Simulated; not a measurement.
# Molecular dynamics, with input and output: GeSiF6 (part 1 of 2)

- system: GeSiF6
- method: RKS BLYP/def2-SVP

The geometry comes from this level: PBE0-D4/def2-TZVP. Figures and captions count atoms from 1; the log counts them from 0 in places.

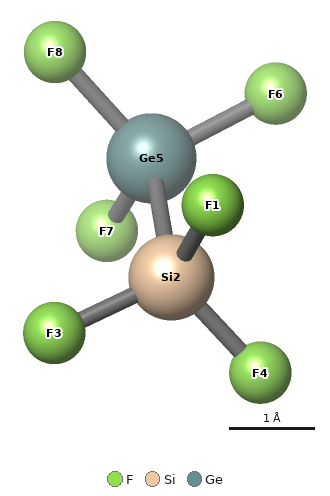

*The starting structure (ball-and-stick view, seen at an oblique angle; atoms are numbered from 1 in the order of the input). Sticks mark near contacts.*

Bond lengths as drawn: F–Ge 1.71 Å, F–Si 1.57 Å and Ge–Si 2.38 Å.

### Results in brief

```tsv
quantity	value
outcome	finished
mean temperature over the second half	590 K
trajectory	30 steps, 60 fs
ensemble	nvt_langevin
temperature in the input	700 K
time step	2 fs
potential energy (last step)	−80682.4138 eV
SCF solution under orbital rotations (last step)	stable
largest force (length of the vector) (last step)	2.455 eV/Å
dipole moment (last step)	1.39 D
hardware	4 threads of Intel Xeon, 31 GiB of memory available, shared host
wall time	22 s (CPU time 76 s)
peak memory	0.21 GiB
```

### Notes

So short a trajectory is not equilibrated. The logged temperature at the start can lie below the typed one, since it is counted over all degrees of freedom.

### The input
```yaml
crystal:
  periodic: [false, false, false]
  atoms:
    - {symbol: F, position_ang: [0.726555, -1.659303, 1.426469]}
    - {symbol: Si, position_ang: [0.900728, -0.866614, 0.085320]}
    - {symbol: F, position_ang: [0.796989, -1.858881, -1.123825]}
    - {symbol: F, position_ang: [2.305514, -0.171121, 0.069775]}
    - {symbol: Ge, position_ang: [-0.806172, 0.783330, -0.091582]}
    - {symbol: F, position_ang: [-0.769486, 1.908069, 1.197433]}
    - {symbol: F, position_ang: [-0.684673, 1.701854, -1.530174]}
    - {symbol: F, position_ang: [-2.377354, 0.105566, -0.089116]}
basis:
  gaussian: {orbitals: def2-SVP}
hamiltonian: {xc: {name: BLYP}}
md: {timestep: 2 fs, n_steps: 30, ensemble: nvt_langevin, temperature: 700, initial_velocities: maxwell_boltzmann, friction: 0.01, seed: 253}
```

Launch command:
```bash
dft run in.yaml --threads 4 --pin off --events-out ev --progress --plain --max-ram 11315MiB
```

### What the program printed
```
Functional definition: BLYP
  name "BLYP"
  cite "Becke, Phys. Rev. A 38, 3098 (1988) doi:10.1103/PhysRevA.38.3098"
  cite "Lee, Yang & Parr, Phys. Rev. B 37, 785 (1988) doi:10.1103/PhysRevB.37.785"
  parameter beta = 0.0042
  parameter a = 0.04918
  parameter b = 0.132
  parameter c = 0.2533
  parameter d = 0.349
  exchange = b88_x(beta = beta)
  correlation = lyp_c(a = a, b = b, c = c, d = d)
1435 factors; their error is unknown
mean field evaluation 1: about -80672.8002 eV, gradient 8.3e1 eV
mean field evaluation 2: about -80627.5755 eV, gradient 1.9e2 eV
mean field evaluation 4: about -80682.6692 eV, gradient 9.0e0 eV
mean field evaluation 8: about -80682.7977 eV, gradient 2.7e-1 eV
mean field evaluation 16: about -80682.6828 eV, gradient 1.9e-4 eV
mean field -80682.68276291 eV, -2965.0339028505 hartree, gradient 3.9e-5 eV, S^2 0.000000; 0 other end points of the search recorded, 0 dependent functions left out
the calculation of the forces begins
reference -80682.68307222 eV, -2965.0339142174 hartree; 50, 50 occupied and 84, 84 virtual orbitals, 1435 factors
md step     0: t =     0.00 fs  T =   612.5 K  F+E_penalty+E_count = -80682.68276291 eV  E_kin = 0.633374 eV  (27 SCF iters)
these checks for a lower state are left out or cut short: starts, cluster_reference, orbital_swaps, neighbouring_geometries, increment
1435 factors; their error is unknown
mean field -80682.69060011 eV, -2965.0341908622 hartree, gradient 7.9e-5 eV, S^2 0.000000; 0 other end points of the search recorded, 0 dependent functions left out
the calculation of the forces begins
reference -80682.69090844 eV, -2965.0342021929 hartree; 50, 50 occupied and 84, 84 virtual orbitals, 1435 factors
md step     1: t =     2.00 fs  T =   655.7 K  F+E_penalty+E_count = -80682.69060011 eV  E_kin = 0.678056 eV  (26 SCF iters)
[... from here on the SCF iterations and repeated set-up lines of each step are left out, up to the last step ...]
md step     2: t =     4.00 fs  T =   696.4 K  F+E_penalty+E_count = -80682.68520055 eV  E_kin = 0.720094 eV  (26 SCF iters)
md step     3: t =     6.00 fs  T =   644.1 K  F+E_penalty+E_count = -80682.65296702 eV  E_kin = 0.666011 eV  (26 SCF iters)
md step     4: t =     8.00 fs  T =   513.0 K  F+E_penalty+E_count = -80682.59476798 eV  E_kin = 0.530482 eV  (28 SCF iters)
md step     5: t =    10.00 fs  T =   475.0 K  F+E_penalty+E_count = -80682.52988167 eV  E_kin = 0.491202 eV  (28 SCF iters)
md step     6: t =    12.00 fs  T =   384.8 K  F+E_penalty+E_count = -80682.47508383 eV  E_kin = 0.397882 eV  (28 SCF iters)
md step     7: t =    14.00 fs  T =   362.4 K  F+E_penalty+E_count = -80682.44209870 eV  E_kin = 0.374786 eV  (29 SCF iters)
md step     8: t =    16.00 fs  T =   360.3 K  F+E_penalty+E_count = -80682.44252770 eV  E_kin = 0.372553 eV  (29 SCF iters)
md step     9: t =    18.00 fs  T =   452.2 K  F+E_penalty+E_count = -80682.47622367 eV  E_kin = 0.467657 eV  (29 SCF iters)
md step    10: t =    20.00 fs  T =   529.9 K  F+E_penalty+E_count = -80682.53865737 eV  E_kin = 0.547947 eV  (28 SCF iters)
md step    11: t =    22.00 fs  T =   545.4 K  F+E_penalty+E_count = -80682.61489297 eV  E_kin = 0.563937 eV  (29 SCF iters)
md step    12: t =    24.00 fs  T =   647.4 K  F+E_penalty+E_count = -80682.68901989 eV  E_kin = 0.669466 eV  (29 SCF iters)
md step    13: t =    26.00 fs  T =   666.8 K  F+E_penalty+E_count = -80682.74318639 eV  E_kin = 0.689498 eV  (30 SCF iters)
md step    14: t =    28.00 fs  T =   860.4 K  F+E_penalty+E_count = -80682.76393445 eV  E_kin = 0.889732 eV  (30 SCF iters)
md step    15: t =    30.00 fs  T =   847.1 K  F+E_penalty+E_count = -80682.72574874 eV  E_kin = 0.875932 eV  (30 SCF iters)
md step    16: t =    32.00 fs  T =   796.3 K  F+E_penalty+E_count = -80682.61388420 eV  E_kin = 0.823448 eV  (30 SCF iters)
md step    17: t =    34.00 fs  T =   615.1 K  F+E_penalty+E_count = -80682.46097583 eV  E_kin = 0.636112 eV  (29 SCF iters)
md step    18: t =    36.00 fs  T =   541.3 K  F+E_penalty+E_count = -80682.35176050 eV  E_kin = 0.559697 eV  (28 SCF iters)
md step    19: t =    38.00 fs  T =   553.5 K  F+E_penalty+E_count = -80682.32239925 eV  E_kin = 0.572388 eV  (29 SCF iters)
md step    20: t =    40.00 fs  T =   560.9 K  F+E_penalty+E_count = -80682.36335795 eV  E_kin = 0.580002 eV  (29 SCF iters)
md step    21: t =    42.00 fs  T =   629.8 K  F+E_penalty+E_count = -80682.45040796 eV  E_kin = 0.651263 eV  (29 SCF iters)
md step    22: t =    44.00 fs  T =   673.5 K  F+E_penalty+E_count = -80682.52782646 eV  E_kin = 0.696405 eV  (29 SCF iters)
md step    23: t =    46.00 fs  T =   686.9 K  F+E_penalty+E_count = -80682.54543076 eV  E_kin = 0.710262 eV  (29 SCF iters)
md step    24: t =    48.00 fs  T =   626.7 K  F+E_penalty+E_count = -80682.49423071 eV  E_kin = 0.648014 eV  (29 SCF iters)
md step    25: t =    50.00 fs  T =   525.2 K  F+E_penalty+E_count = -80682.40786265 eV  E_kin = 0.543098 eV  (29 SCF iters)
md step    26: t =    52.00 fs  T =   458.0 K  F+E_penalty+E_count = -80682.33348732 eV  E_kin = 0.473601 eV  (29 SCF iters)
md step    27: t =    54.00 fs  T =   397.3 K  F+E_penalty+E_count = -80682.28498397 eV  E_kin = 0.410796 eV  (30 SCF iters)
md step    28: t =    56.00 fs  T =   399.1 K  F+E_penalty+E_count = -80682.28070078 eV  E_kin = 0.412653 eV  (29 SCF iters)
md step    29: t =    58.00 fs  T =   502.9 K  F+E_penalty+E_count = -80682.33031995 eV  E_kin = 0.520078 eV  (29 SCF iters)
these checks for a lower state are left out or cut short: starts, cluster_reference, orbital_swaps, neighbouring_geometries, increment
1435 factors; their error is unknown
mean field -80682.41351765 eV, -2965.0240082696 hartree, gradient 1.0e-5 eV, S^2 0.000000; 0 other end points of the search recorded, 0 dependent functions left out
the calculation of the forces begins
reference -80682.41382380 eV, -2965.0240195202 hartree; 50, 50 occupied and 84, 84 virtual orbitals, 1435 factors
1435 factors; their error is unknown
mean field evaluation 256: about -80682.4135 eV, gradient 3.5e-3 eV
mean field -80682.41351765 eV, -2965.0240082696 hartree, gradient 1.0e-5 eV, S^2 0.000000; 1 other end points of the search recorded, 0 dependent functions left out
the calculation of the forces begins
reference -80682.41382380 eV, -2965.0240195202 hartree; 50, 50 occupied and 84, 84 virtual orbitals, 1435 factors
md step    30: t =    60.00 fs  T =   626.3 K  F+E_penalty+E_count = -80682.41351765 eV  E_kin = 0.647689 eV  (28 SCF iters)
```

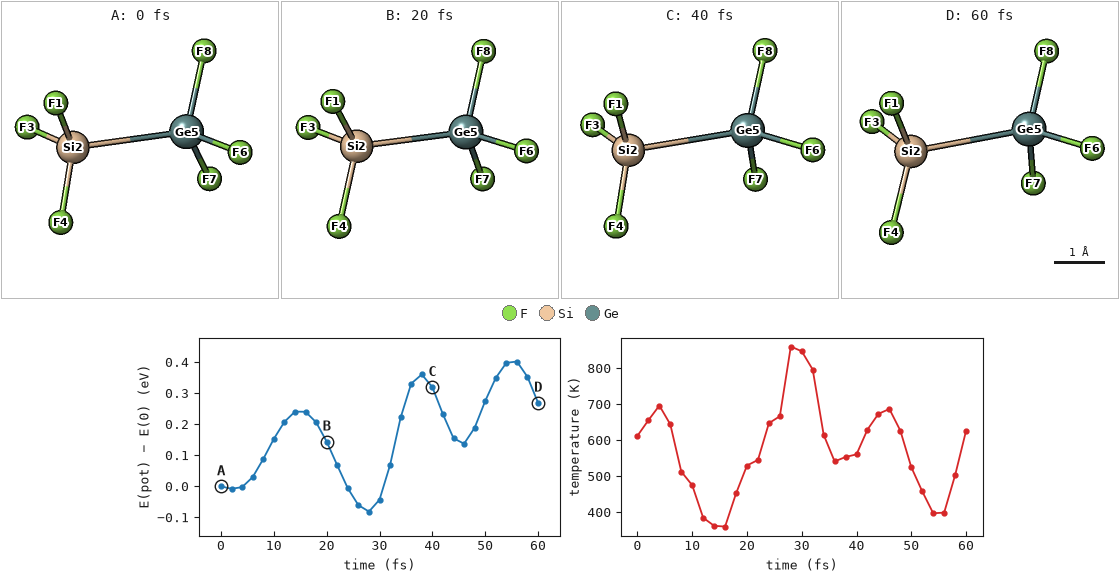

*Frames of the molecular dynamics (ball-and-stick, seen at a tilt) above the curves, on which the letters mark them.*

The trajectory kept here has 31 frames over 60 fs. The temperature starts at 612 K, ranges from 360 to 860 K and averages 590 K over the second half. The potential energy ends 0.269 eV above its first value. After an unweighted best fit of the last frame on the first, the root-mean-square displacement is 0.22 Å.

```
Total energy: -80682.41382380 eV, -2965.0240195202 hartree
Atom 0 at     0.674524    -1.797002     1.401494 Å, force     0.525618     1.238653    -1.972495 eV/Å
Atom 1 at     0.828137    -0.849005    -0.007359 Å, force     0.756644    -0.464017     1.803752 eV/Å
Atom 2 at     0.354268    -1.748561    -1.277111 Å, force     0.387798     0.234983     0.274117 eV/Å
Atom 3 at     2.415024    -0.279524    -0.197587 Å, force    -2.284242    -0.858121     0.272943 eV/Å
Atom 4 at    -0.913274     0.889797     0.146767 Å, force     0.332305    -1.704236    -1.280740 eV/Å
Atom 5 at    -0.938957     2.087976     1.340944 Å, force    -0.020561     1.032626     1.222854 eV/Å
Atom 6 at    -0.507333     1.652756    -1.354105 Å, force     0.075706     0.541843    -0.572873 eV/Å
Atom 7 at    -2.562597     0.345673    -0.093154 Å, force     0.226732    -0.021731     0.252442 eV/Å
Dipole moment:     0.205604    -0.153030     0.133506 e Å
```

### Trajectory as extended XYZ (Å, eV, eV/Å), 31 frames, from step=0 to step=30
```
8
Properties=species:S:1:pos:R:3:forces:R:3 step=0 time_fs=0.0 energy=-80682.68276 temperature=612.5
F     0.7266   -1.6593    1.4265   -0.2385  -0.9731   1.6771
Si    0.9007   -0.8666    0.0853   -1.1994   1.1596  -0.1238
F     0.7970   -1.8589   -1.1238   -0.1497  -1.2230  -1.5159
F     2.3055   -0.1711    0.0698    1.7387   0.8903  -0.0217
Ge   -0.8062    0.7833   -0.0916    0.7853  -0.7589   0.0816
F    -0.7695    1.9081    1.1974    0.0248   0.7458   0.8553
F    -0.6847    1.7019   -1.5302    0.0808   0.6091  -0.9543
F    -2.3774    0.1056   -0.0891   -1.0420  -0.4499   0.0017
8
Properties=species:S:1:pos:R:3:forces:R:3 step=1 time_fs=2.0 energy=-80682.69060 temperature=655.7
F     0.7319   -1.6704    1.4188   -0.2316  -0.9290   1.6352
Si    0.8859   -0.8576    0.0857   -0.6756   0.7003  -0.5920
F     0.7928   -1.8560   -1.1394   -0.1862  -0.8032  -1.0313
F     2.3055   -0.1726    0.0474    1.3802   0.7670   0.0189
Ge   -0.8060    0.7841   -0.0764    0.9920  -0.6649  -0.7051
F    -0.7698    1.9008    1.1975    0.0310   1.1178   1.2693
F    -0.6756    1.6954   -1.5334    0.0752   0.4078  -0.6116
F    -2.3675    0.1122   -0.0913   -1.3850  -0.5958   0.0166
8
Properties=species:S:1:pos:R:3:forces:R:3 step=2 time_fs=4.0 energy=-80682.68520 temperature=696.4
F     0.7379   -1.6841    1.4147   -0.2230  -0.7803   1.4266
Si    0.8658   -0.8487    0.0861    0.2341   0.2347  -0.9000
F     0.7865   -1.8539   -1.1556   -0.2356  -0.3872  -0.5492
F     2.3096   -0.1724    0.0279    0.6949   0.5063   0.0721
Ge   -0.8041    0.7855   -0.0611    0.9871  -0.6290  -1.2813
F    -0.7718    1.8957    1.2005    0.0409   1.4360   1.6256
F    -0.6673    1.6871   -1.5315    0.0867   0.3068  -0.4213
F    -2.3599    0.1172   -0.0932   -1.5851  -0.6873   0.0275
8
Properties=species:S:1:pos:R:3:forces:R:3 step=3 time_fs=6.0 energy=-80682.65297 temperature=644.1
F     0.7424   -1.6978    1.4141   -0.2128  -0.4892   1.0045
Si    0.8438   -0.8388    0.0838    1.2499  -0.3469  -0.9183
F     0.7769   -1.8523   -1.1711   -0.2866  -0.0249  -0.1372
F     2.3158   -0.1709    0.0114   -0.0597   0.2288   0.1245
Ge   -0.8015    0.7866   -0.0466    0.8128  -0.5987  -1.7514
F    -0.7748    1.8922    1.2042    0.0501   1.7111   1.9366
F    -0.6579    1.6778   -1.5276    0.1038   0.2475  -0.2964
F    -2.3557    0.1220   -0.0963   -1.6575  -0.7277   0.0376
8
Properties=species:S:1:pos:R:3:forces:R:3 step=4 time_fs=8.0 energy=-80682.59477 temperature=513.0
F     0.7455   -1.7120    1.4175   -0.2060  -0.0824   0.4206
Si    0.8228   -0.8299    0.0786    2.2490  -0.9897  -0.6664
F     0.7678   -1.8517   -1.1850   -0.3403   0.2444   0.1627
F     2.3235   -0.1684   -0.0052   -0.7831  -0.0253   0.1792
Ge   -0.7988    0.7870   -0.0345    0.5254  -0.4869  -2.1018
F    -0.7792    1.8917    1.2075    0.0587   1.8823   2.1378
F    -0.6490    1.6717   -1.5236    0.1200   0.1846  -0.1796
F    -2.3549    0.1269   -0.1003   -1.6238  -0.7270   0.0473
8
Properties=species:S:1:pos:R:3:forces:R:3 step=5 time_fs=10.0 energy=-80682.52988 temperature=475.0
F     0.7484   -1.7265    1.4244   -0.2067   0.3550  -0.2146
Si    0.8062   -0.8241    0.0715    3.0863  -1.6010  -0.2630
F     0.7609   -1.8511   -1.1980   -0.3913   0.4189   0.3630
F     2.3324   -0.1677   -0.0218   -1.3692  -0.2210   0.2309
Ge   -0.7955    0.7863   -0.0246    0.1997  -0.2168  -2.1804
F    -0.7867    1.8965    1.2134    0.0655   1.8344   2.0979
F    -0.6395    1.6677   -1.5188    0.1333   0.1297  -0.0885
F    -2.3558    0.1309   -0.1031   -1.5176  -0.6993   0.0548
8
Properties=species:S:1:pos:R:3:forces:R:3 step=6 time_fs=12.0 energy=-80682.47508 temperature=384.8
F     0.7506   -1.7405    1.4329   -0.2107   0.7575  -0.8111
Si    0.7949   -0.8208    0.0632    3.6703  -2.1237   0.1992
F     0.7534   -1.8484   -1.2106   -0.4300   0.5059   0.4732
F     2.3405   -0.1705   -0.0373   -1.7573  -0.3398   0.2704
Ge   -0.7915    0.7857   -0.0165   -0.1736   0.1253  -1.9960
F    -0.7960    1.9058    1.2225    0.0742   1.6012   1.8492
F    -0.6317    1.6630   -1.5140    0.1474   0.1093  -0.0510
F    -2.3584    0.1332   -0.1037   -1.3203  -0.6357   0.0660
8
Properties=species:S:1:pos:R:3:forces:R:3 step=7 time_fs=14.0 energy=-80682.44210 temperature=362.4
F     0.7511   -1.7534    1.4404   -0.2067   1.0684  -1.2833
Si    0.7889   -0.8203    0.0550    3.9897  -2.4947   0.5916
F     0.7441   -1.8454   -1.2226   -0.4461   0.5452   0.5363
F     2.3463   -0.1751   -0.0511   -1.9782  -0.4092   0.2971
Ge   -0.7869    0.7861   -0.0100   -0.6132   0.4272  -1.6600
F    -0.8036    1.9182    1.2337    0.0899   1.2672   1.4874
F    -0.6276    1.6579   -1.5099    0.1655   0.1189  -0.0568
F    -2.3648    0.1360   -0.1025   -1.0009  -0.5230   0.0878
8
Properties=species:S:1:pos:R:3:forces:R:3 step=8 time_fs=16.0 energy=-80682.44253 temperature=360.3
F     0.7509   -1.7668    1.4454   -0.1840   1.2895  -1.6303
Si    0.7892   -0.8236    0.0470    4.0247  -2.6189   0.9996
F     0.7324   -1.8407   -1.2312   -0.4382   0.4747   0.4682
F     2.3505   -0.1814   -0.0624   -2.0469  -0.4424   0.3081
Ge   -0.7826    0.7866   -0.0045   -1.0110   0.6560  -1.2151
F    -0.8083    1.9326    1.2467    0.1092   0.8752   1.0633
F    -0.6245    1.6527   -1.5050    0.1826   0.1559  -0.1077
F    -2.3741    0.1396   -0.1003   -0.6363  -0.3900   0.1139
```
